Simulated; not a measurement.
# C3H8GaS radical: single points with varied inputs

Aim: run C3H8GaS radical under a spread of inputs, and see what each costs and gives.

Method: the settings change from run to run; program: unnamed code, Gaussian basis.

## (1) The molecule

An earlier PBE0-D4 in a triple-zeta def2 set relaxation fixed the geometry.

SMILES `C[CH](C)[Ga][SH]`, 13 atoms, charge 0, spin multiplicity 2.

Atoms are counted from 1 here; the program's logs count them from 0.

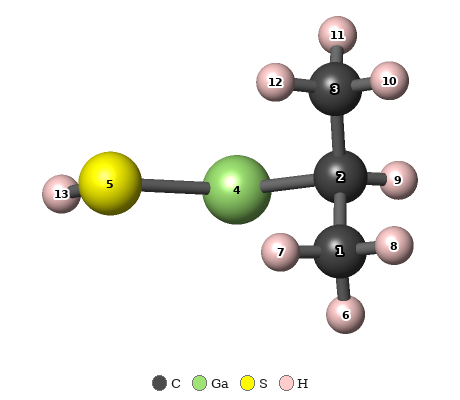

The structure; carbon dark grey, gallium green, sulfur yellow, hydrogen pink; atoms are numbered from 1 in the order of the file.

## (2) BHLYP/def2-TZVP

This run has restricted open-shell orbitals, high accuracy.

File in.yaml:

```yaml
crystal:
  periodic: [false, false, false]
  atoms:
    - {symbol: C, position_ang: [-0.467168, -0.465186, 1.343371]}
    - {symbol: C, position_ang: [0.014884, -0.781678, -0.063391]}
    - {symbol: C, position_ang: [1.429955, -0.288142, -0.319056]}
    - {symbol: Ga, position_ang: [-1.236069, 0.116928, -1.394721]}
    - {symbol: S, position_ang: [-1.238684, 2.356639, -1.182937]}
    - {symbol: H, position_ang: [-1.473337, -0.846430, 1.536532]}
    - {symbol: H, position_ang: [-0.478479, 0.611820, 1.535173]}
    - {symbol: H, position_ang: [0.201175, -0.918122, 2.086829]}
    - {symbol: H, position_ang: [-0.045895, -1.857341, -0.247126]}
    - {symbol: H, position_ang: [2.126921, -0.738184, 0.399508]}
    - {symbol: H, position_ang: [1.787219, -0.542308, -1.320468]}
    - {symbol: H, position_ang: [1.507337, 0.797195, -0.205385]}
    - {symbol: H, position_ang: [-2.127849, 2.554809, -2.168319]}
basis:
  gaussian: {orbitals: def2-TZVP}
magnetization: {spin_polarized: false, initial_magnetization: 1}
hamiltonian: {xc: {name: BHLYP}}
accuracy: high
output: {forces: true}
```

Command:

```
dft run in.yaml --threads 2 --pin off --events-out ev --progress --plain --max-ram 22528MiB --backend cpu
```

Output, shortened:

```text
Functional definition: BHLYP
  name "BHLYP"
  cite "Becke, J. Chem. Phys. 98, 1372 (1993) doi:10.1063/1.464304"
  cite "Becke, Phys. Rev. A 38, 3098 (1988) doi:10.1103/PhysRevA.38.3098"
  cite "Lee, Yang & Parr, Phys. Rev. B 37, 785 (1988) doi:10.1103/PhysRevB.37.785"
[...]
4139 factors; integrals over basis functions are off by at most 2.1e-8 eV
[...]
mean field -66453.77861305 eV, -2442.1313200406 hartree, gradient 1.5e-8 eV, S^2 0.750000; 0 other end points of the search recorded, 0 dependent functions left out
[...]
reference -66453.77864492 eV, -2442.1313212118 hartree; 37, 36 occupied and 189, 190 virtual orbitals, 4139 factors
Total energy: -66453.77864492 eV, -2442.1313212118 hartree
Atom 0 at    -0.467168    -0.465186     1.343371 Å, force    -0.007281     0.013676     0.288754 eV/Å
Atom 1 at     0.014884    -0.781678    -0.063391 Å, force    -0.110912    -0.190015    -0.146022 eV/Å
Atom 2 at     1.429955    -0.288142    -0.319056 Å, force     0.285313     0.041035     0.032794 eV/Å
Atom 3 at    -1.236069     0.116928    -1.394721 Å, force     0.031456    -0.038213     0.031499 eV/Å
Atom 4 at    -1.238684     2.356639    -1.182937 Å, force    -0.234981     0.057703    -0.259946 eV/Å
Atom 5 at    -1.473337    -0.846430     1.536532 Å, force     0.256543     0.092423    -0.051967 eV/Å
Atom 6 at    -0.478479     0.611820     1.535173 Å, force     0.001952    -0.287293    -0.047098 eV/Å
Atom 7 at     0.201175    -0.918122     2.086829 Å, force    -0.182777     0.118566    -0.174885 eV/Å
Atom 8 at    -0.045895    -1.857341    -0.247126 Å, force     0.049666     0.291760     0.087545 eV/Å
Atom 9 at     2.126921    -0.738184     0.399508 Å, force    -0.162612     0.120568    -0.193390 eV/Å
Atom 10 at     1.787219    -0.542308    -1.320468 Å, force    -0.093635     0.060029     0.255140 eV/Å
Atom 11 at     1.507337     0.797195    -0.205385 Å, force    -0.016155    -0.289683    -0.030678 eV/Å
Atom 12 at    -2.127849     2.554809    -2.168319 Å, force     0.183425     0.009444     0.208254 eV/Å
Dipole moment:     0.006094    -0.385820    -0.029982 e Å
```

It took 41 s on 2 threads of AMD EPYC 7R13, shared host; peak memory 1.9 GiB.

Largest force 0.355 eV/Å, dipole 1.86 D.

## (3) r2SCAN/6-31G*

Options: density fitting with def2-universal-jkfit, rVV10 dispersion, relativity set to none.

Edit in.yaml of step 2 so:

```diff
@@ -17,6 +17,5 @@
 basis:
-  gaussian: {orbitals: def2-TZVP}
-magnetization: {spin_polarized: false, initial_magnetization: 1}
-hamiltonian: {xc: {name: BHLYP}}
-accuracy: high
+  gaussian: {orbitals: "6-31G*", fitting: {mean_field: def2-universal-jkfit}}
+magnetization: {spin_polarized: true, initial_magnetization: 1}
+hamiltonian: {xc: {name: r2SCAN}, dispersion: rvv10, pseudopotentials: {relativity: none}}
 output: {forces: true}
```

The command is unchanged.

Output, shortened:

```text
Functional definition: r2SCAN+rVV10
  name "r2SCAN+rVV10"
  cite "Furness, Kaplan, Ning, Perdew & Sun, J. Phys. Chem. Lett. 11, 8208 (2020) doi:10.1021/acs.jpclett.0c02405"
  cite "Furness, Kaplan, Ning, Perdew & Sun, J. Phys. Chem. Lett. 11, 9248 (2020) doi:10.1021/acs.jpclett.0c03077"
  cite "Vydrov & Van Voorhis, J. Chem. Phys. 133, 244103 (2010) doi:10.1063/1.3521275"
  cite "Sabatini, Gorni & de Gironcoli, Phys. Rev. B 87, 041108(R) (2013) doi:10.1103/PhysRevB.87.041108"
  cite "Ning et al., Phys. Rev. B 106, 075422 (2022) doi:10.1103/PhysRevB.106.075422"
  parent "r2scan"
[...]
763 factors; integrals over basis functions are off by at most 7.3e-2 eV
[...]
mean field -66440.94110812 eV, -2441.6595504360 hartree, gradient 7.5e-5 eV, S^2 0.755030; 0 other end points of the search recorded, 0 dependent functions left out
[...]
Atom 3 at    -1.236069     0.116928    -1.394721 Å, force    -0.031051    -0.097151    -0.044523 eV/Å
Atom 4 at    -1.238684     2.356639    -1.182937 Å, force     0.143620     0.073071     0.169149 eV/Å
Atom 5 at    -1.473337    -0.846430     1.536532 Å, force    -0.148965    -0.058869     0.025182 eV/Å
Atom 6 at    -0.478479     0.611820     1.535173 Å, force     0.008322     0.157814     0.025339 eV/Å
Atom 7 at     0.201175    -0.918122     2.086829 Å, force     0.111540    -0.074036     0.101745 eV/Å
Atom 8 at    -0.045895    -1.857341    -0.247126 Å, force    -0.011180    -0.165887    -0.030635 eV/Å
Atom 9 at     2.126921    -0.738184     0.399508 Å, force     0.093615    -0.075476     0.116791 eV/Å
Atom 10 at     1.787219    -0.542308    -1.320468 Å, force     0.049427    -0.040045    -0.148363 eV/Å
Atom 11 at     1.507337     0.797195    -0.205385 Å, force     0.007929     0.157272     0.026244 eV/Å
Atom 12 at    -2.127849     2.554809    -2.168319 Å, force    -0.127965     0.032126    -0.141172 eV/Å
Dipole moment:     0.045096    -0.363027     0.016768 e Å
```

Run time: 8 s. Hardware: 2 threads of AMD EPYC 7R13, shared host.

Largest force 0.234 eV/Å, dipole 1.76 D, ⟨S²⟩ 0.755.

## (4) CAM-B3LYP/6-31G

Options: coordinates scaled by 0.92, a grid of angular degree 47, finite nuclei, D3(BJ) with three-body dispersion, high accuracy.

File in.yaml:

```yaml
crystal:
  periodic: [false, false, false]
  atoms:
    - {symbol: C, position_ang: [-0.429795, -0.427971, 1.235901]}
    - {symbol: C, position_ang: [0.013693, -0.719144, -0.058319]}
    - {symbol: C, position_ang: [1.315559, -0.265091, -0.293532]}
    - {symbol: Ga, position_ang: [-1.137183, 0.107574, -1.283143]}
    - {symbol: S, position_ang: [-1.139589, 2.168108, -1.088302]}
    - {symbol: H, position_ang: [-1.355470, -0.778716, 1.413610]}
    - {symbol: H, position_ang: [-0.440200, 0.562875, 1.412359]}
    - {symbol: H, position_ang: [0.185081, -0.844672, 1.919883]}
    - {symbol: H, position_ang: [-0.042223, -1.708753, -0.227356]}
    - {symbol: H, position_ang: [1.956767, -0.679129, 0.367547]}
    - {symbol: H, position_ang: [1.644241, -0.498924, -1.214831]}
    - {symbol: H, position_ang: [1.386750, 0.733419, -0.188954]}
    - {symbol: H, position_ang: [-1.957621, 2.350424, -1.994853]}
basis:
  gaussian: {orbitals: 6-31G, final_grid: {core_spheres: 20, valence_spheres: 16, degree: 47}, nuclear_model: gaussian}
magnetization: {spin_polarized: true, initial_magnetization: 1}
hamiltonian: {xc: {name: CAM-B3LYP}, dispersion: d3bjatm}
accuracy: high
```

Launched as before.

Output, shortened:

```text
Functional definition: CAM-B3LYP
  name "CAM-B3LYP"
  cite "Yanai, Tew & Handy, Chem. Phys. Lett. 393, 51 (2004) doi:10.1016/j.cplett.2004.06.011"
  cite "Iikura, Tsuneda, Yanai & Hirao, J. Chem. Phys. 115, 3540 (2001) doi:10.1063/1.1383587"
  cite "Becke, Phys. Rev. A 38, 3098 (1988) doi:10.1103/PhysRevA.38.3098"
  cite "Lee, Yang & Parr, Phys. Rev. B 37, 785 (1988) doi:10.1103/PhysRevB.37.785"
  cite "Vosko, Wilk & Nusair, Can. J. Phys. 58, 1200 (1980) doi:10.1139/p80-159"
[...]
  # Exact exchange under (alpha + beta erf(omega r))/r, Becke's under what is left of 1/r.
[...]
2028 factors; integrals over basis functions are off by at most 5.7e-9 eV
466 factors; integrals over basis functions are off by at most 2.4e-9 eV
[...]
mean field -66442.41271130 eV, -2441.7136308556 hartree, gradient 2.2e-8 eV, S^2 0.752433; 0 other end points of the search recorded, 0 dependent functions left out
reference -66442.41273149 eV, -2441.7136315975 hartree; 37, 36 occupied and 48, 49 virtual orbitals, 2028 factors
Total energy: -66442.69354896 eV, -2441.7239514489 hartree
```

Wall time 8.5 s (2 threads of AMD EPYC 7R13, shared host).

⟨S²⟩ 0.752.

## (5) PBE/def2-TZVPD

Options: density fitting with cc-pVTZ-jkfit.

File in.yaml:

```yaml
crystal:
  periodic: [false, false, false]
  atoms:
    - {symbol: C, position_ang: [-0.467168, -0.465186, 1.343371]}
    - {symbol: C, position_ang: [0.014884, -0.781678, -0.063391]}
    - {symbol: C, position_ang: [1.429955, -0.288142, -0.319056]}
    - {symbol: Ga, position_ang: [-1.236069, 0.116928, -1.394721]}
    - {symbol: S, position_ang: [-1.238684, 2.356639, -1.182937]}
    - {symbol: H, position_ang: [-1.473337, -0.846430, 1.536532]}
    - {symbol: H, position_ang: [-0.478479, 0.611820, 1.535173]}
    - {symbol: H, position_ang: [0.201175, -0.918122, 2.086829]}
    - {symbol: H, position_ang: [-0.045895, -1.857341, -0.247126]}
    - {symbol: H, position_ang: [2.126921, -0.738184, 0.399508]}
    - {symbol: H, position_ang: [1.787219, -0.542308, -1.320468]}
    - {symbol: H, position_ang: [1.507337, 0.797195, -0.205385]}
    - {symbol: H, position_ang: [-2.127849, 2.554809, -2.168319]}
basis:
  gaussian: {orbitals: def2-TZVPD, fitting: {mean_field: cc-pVTZ-jkfit}}
magnetization: {spin_polarized: true, initial_magnetization: 1}
hamiltonian: {xc: {name: PBE}}
output: {forces: true}
```

Command:

```
dft run in.yaml --threads 2 --pin off --events-out ev --progress --plain --max-ram 22528MiB --backend cuda --devices 0, --max-vram 18GiB
```

Output, shortened:

```text
Functional definition: PBE
  name "PBE"
  cite "Perdew, Burke & Ernzerhof, Phys. Rev. Lett. 77, 3865 (1996) doi:10.1103/PhysRevLett.77.3865"
  parent pbe
[...]
805 factors; integrals over basis functions are off by at most 3.0e-1 eV
[...]
mean field -66439.56865633 eV, -2441.6091137630 hartree, gradient 3.2e-5 eV, S^2 0.752537; 0 other end points of the search recorded, 0 dependent functions left out
[...]
reference -66439.56872687 eV, -2441.6091163553 hartree; 37, 36 occupied and 246, 247 virtual orbitals, 805 factors
Total energy: -66439.56872687 eV, -2441.6091163553 hartree
Atom 0 at    -0.467168    -0.465186     1.343371 Å, force    -0.057572     0.003768    -0.055274 eV/Å
Atom 1 at     0.014884    -0.781678    -0.063391 Å, force     0.117464    -0.026309     0.131750 eV/Å
Atom 2 at     1.429955    -0.288142    -0.319056 Å, force    -0.047207     0.004621    -0.064483 eV/Å
Atom 3 at    -1.236069     0.116928    -1.394721 Å, force    -0.188128    -0.156957    -0.228512 eV/Å
Atom 4 at    -1.238684     2.356639    -1.182937 Å, force     0.171134     0.257192     0.217937 eV/Å
Atom 5 at    -1.473337    -0.846430     1.536532 Å, force    -0.222177    -0.082944     0.060717 eV/Å
Atom 6 at    -0.478479     0.611820     1.535173 Å, force    -0.001958     0.232699     0.062553 eV/Å
Atom 7 at     0.201175    -0.918122     2.086829 Å, force     0.153034    -0.106545     0.173078 eV/Å
Atom 8 at    -0.045895    -1.857341    -0.247126 Å, force    -0.039986    -0.236268    -0.071078 eV/Å
Atom 9 at     2.126921    -0.738184     0.399508 Å, force     0.162267    -0.105422     0.164420 eV/Å
Atom 10 at     1.787219    -0.542308    -1.320468 Å, force     0.096304    -0.053054    -0.217898 eV/Å
Atom 11 at     1.507337     0.797195    -0.205385 Å, force     0.038048     0.235907     0.028129 eV/Å
Atom 12 at    -2.127849     2.554809    -2.168319 Å, force    -0.181222     0.033312    -0.201338 eV/Å
Dipole moment:     0.067819    -0.356022     0.042844 e Å
```

Wall time 3.7 s (1 × H100 (card shared with other runs) with 2 threads of AMD EPYC 7R13, shared host); peak host memory 0.85 GiB.

Largest force 0.378 eV/Å, dipole 1.75 D, ⟨S²⟩ 0.753.

## (6) wB97X/pcseg-2

This run has the search for lower states set to light.

Edit in.yaml of step 5 so:

```diff
@@ -17,5 +17,6 @@
 basis:
-  gaussian: {orbitals: def2-TZVPD, fitting: {mean_field: cc-pVTZ-jkfit}}
+  gaussian: {orbitals: pcseg-2}
 magnetization: {spin_polarized: true, initial_magnetization: 1}
-hamiltonian: {xc: {name: PBE}}
+hamiltonian: {xc: {name: wB97X}}
+scf: {lower_state_search: light}
 output: {forces: true}
```

Launched as before.

Output, shortened:

```text
Functional definition: wB97X
  name "wB97X"
  cite "Chai & Head-Gordon, J. Chem. Phys. 128, 084106 (2008) doi:10.1063/1.2834918"
  cite "Becke, J. Chem. Phys. 107, 8554 (1997) doi:10.1063/1.475007"
[...]
  # The coefficients of nought are those of the uniform gas.
[...]
      + exact_x_lr(omega)
[...]
      + integral(e_c_pw_opposite_spin*poly(b97_u_opposite, 1, cos1, cos2, cos3, cos4))
1539 factors; their error is unknown
392 factors; integrals over basis functions are off by at most 1.1e-5 eV
[...]
mean field -66458.32364367 eV, -2442.2983468350 hartree, gradient 3.5e-5 eV, S^2 0.756477; 0 other end points of the search recorded, 0 dependent functions left out
[...]
reference -66458.32360499 eV, -2442.2983454137 hartree; 37, 36 occupied and 242, 243 virtual orbitals, 1539 factors
Total energy: -66458.32360499 eV, -2442.2983454137 hartree
[...]
Atom 3 at    -1.236069     0.116928    -1.394721 Å, force     0.030074     0.092470     0.042590 eV/Å
Atom 4 at    -1.238684     2.356639    -1.182937 Å, force    -0.105380    -0.076373    -0.126417 eV/Å
Atom 5 at    -1.473337    -0.846430     1.536532 Å, force     0.060061     0.022305    -0.014526 eV/Å
Atom 6 at    -0.478479     0.611820     1.535173 Å, force     0.003174    -0.049843    -0.016289 eV/Å
Atom 7 at     0.201175    -0.918122     2.086829 Å, force    -0.053483     0.037251    -0.068662 eV/Å
Atom 8 at    -0.045895    -1.857341    -0.247126 Å, force     0.022068     0.082203     0.033930 eV/Å
Atom 9 at     2.126921    -0.738184     0.399508 Å, force    -0.065547     0.036271    -0.058970 eV/Å
Atom 10 at     1.787219    -0.542308    -1.320468 Å, force    -0.024581     0.014587     0.059814 eV/Å
Atom 11 at     1.507337     0.797195    -0.205385 Å, force    -0.010951    -0.051616    -0.003481 eV/Å
Atom 12 at    -2.127849     2.554809    -2.168319 Å, force     0.090714     0.003011     0.102989 eV/Å
Dipole moment:     0.039041    -0.393567     0.006722 e Å
```

Wall time 11 s (1 × H100 (card shared with other runs) with 2 threads of AMD EPYC 7R13, shared host); peak host memory 1.1 GiB.

Largest force 0.237 eV/Å, dipole 1.90 D, ⟨S²⟩ 0.756.

[end of part 1 of 2]
